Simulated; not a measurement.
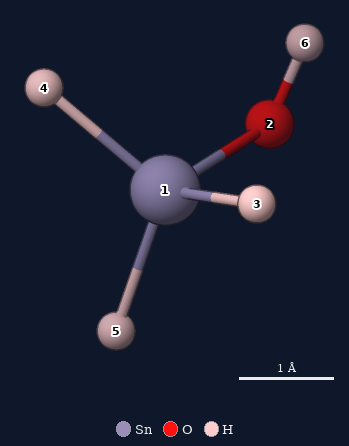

Fig. 1: The structure (ball-and-stick view, seen at a tilt; atoms are numbered from 1 in the order of the input). Sticks mark near contacts.

**Single-point calculation of SnH4O**

The run: single-point calculation of SnH4O. Method and program: RKS BLYP-D4/def2-TZVPP.

The geometry comes from this level: PBE0-D4/def2-TZVP.

The input:
```yaml
crystal:
  periodic: [false, false, false]
  atoms:
    - {symbol: Sn, position_ang: [-1.192095, 0.206773, -0.747691]}
    - {symbol: O, position_ang: [-0.377687, 1.141285, 0.783028]}
    - {symbol: H, position_ang: [-1.075450, -1.477249, -0.479171]}
    - {symbol: H, position_ang: [-2.826914, 0.690407, -0.870590]}
    - {symbol: H, position_ang: [-0.252185, 0.728781, -2.062279]}
    - {symbol: H, position_ang: [-0.807641, 0.946205, 1.618128]}
basis:
  gaussian: {orbitals: def2-TZVPP}
hamiltonian: {xc: {name: BLYP}, dispersion: d4}
```

Run as:
```bash
dft run in.yaml --threads 4 --pin off --events-out ev --progress --plain --max-ram 9574MiB
```

Log:
```
Functional definition: BLYP
  name "BLYP"
  cite "Becke, Phys. Rev. A 38, 3098 (1988) doi:10.1103/PhysRevA.38.3098"
  cite "Lee, Yang & Parr, Phys. Rev. B 37, 785 (1988) doi:10.1103/PhysRevB.37.785"
  parameter beta = 0.0042
  parameter a = 0.04918
  parameter b = 0.132
  parameter c = 0.2533
  parameter d = 0.349
  exchange = b88_x(beta = beta)
  correlation = lyp_c(a = a, b = b, c = c, d = d)
775 factors; their error is unknown
mean field evaluation 1: about -7934.0404 eV, gradient 7.1e1 eV
mean field evaluation 2: about -7807.8776 eV, gradient 1.9e2 eV
mean field evaluation 4: about -7942.0189 eV, gradient 1.5e1 eV
mean field evaluation 8: about -7942.4119 eV, gradient 4.0e-2 eV
mean field evaluation 16: about -7942.4075 eV, gradient 3.9e-5 eV
mean field -7942.40747840 eV, -291.8780912742 hartree, gradient 3.9e-5 eV, S^2 0.000000; 0 other end points of the search recorded, 0 dependent functions left out
reference -7942.40782310 eV, -291.8781039417 hartree; 17, 17 occupied and 120, 120 virtual orbitals, 775 factors
Total energy: -7942.57591630 eV, -291.8842812528 hartree
```

Summary:

- outcome: converged
- total energy: −7942.5759 eV
- mean-field energy: −7942.4078 eV
- dispersion energy: −0.1681 eV
- SCF solution under orbital rotations: stable
- hardware: 4 threads of Intel Xeon, 31 GiB of memory available, shared host
- peak memory: 0.45 GiB

Time and hardware: the BLYP-D4/def2-TZVPP run behind this (6 atoms in its input) took 0.4 s on 4 threads of Intel Xeon 6975P-C. The machine was shared, and the program was a development build.
